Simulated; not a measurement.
# Relaxation around a Br interstitial in BaBr₂

A Br interstitial in BaBr₂, a crystal with space group Pnma: neutral, in a supercell of 73 atoms whose total spin moment was set to 1 μB. The atoms were relaxed with PBEsol.

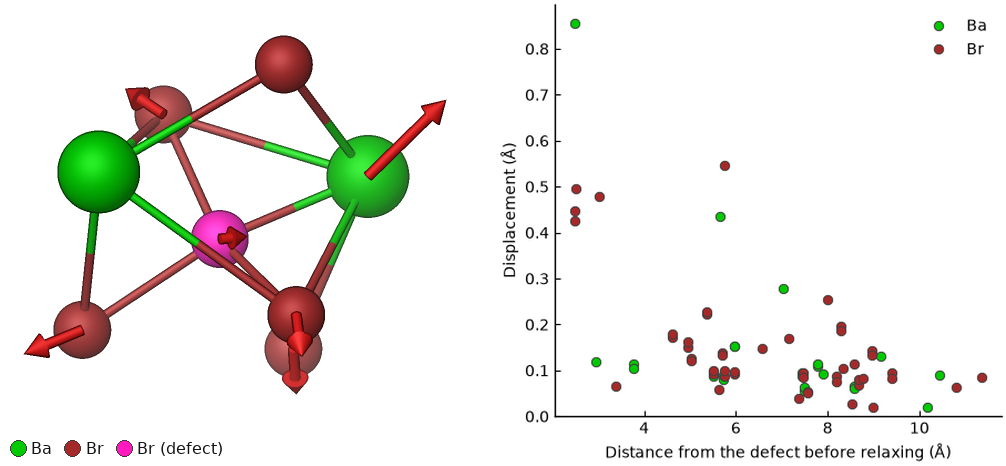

Left: the surroundings of the defect before relaxing, with arrows 2 times as long as the displacements. Right: how far each other atom moves.

The nearest neighbours of the Br atom are one Ba and three Br. Their distance from it grows from 2.50 to 3.01 Å on average. They don't all do so alike: afterwards they lie between 2.91 and 3.18 Å away. One Ba from farther out comes as near as that, 3.23 Å away. Br itself leaves the site's centre by 0.23 Å. The largest displacement of another atom is 0.85 Å; beyond 4.9 Å, half the shortest distance between a defect and its periodic image, no atom moves by more than 0.55 Å.

Measured cost: 16 min on 4 threads of Arm Neoverse V1, shared host (relaxation of atoms, PBEsol, spin-polarised, Ba24Br49, 73 atoms, k-mesh 1×1×1, cutoff 420 eV).
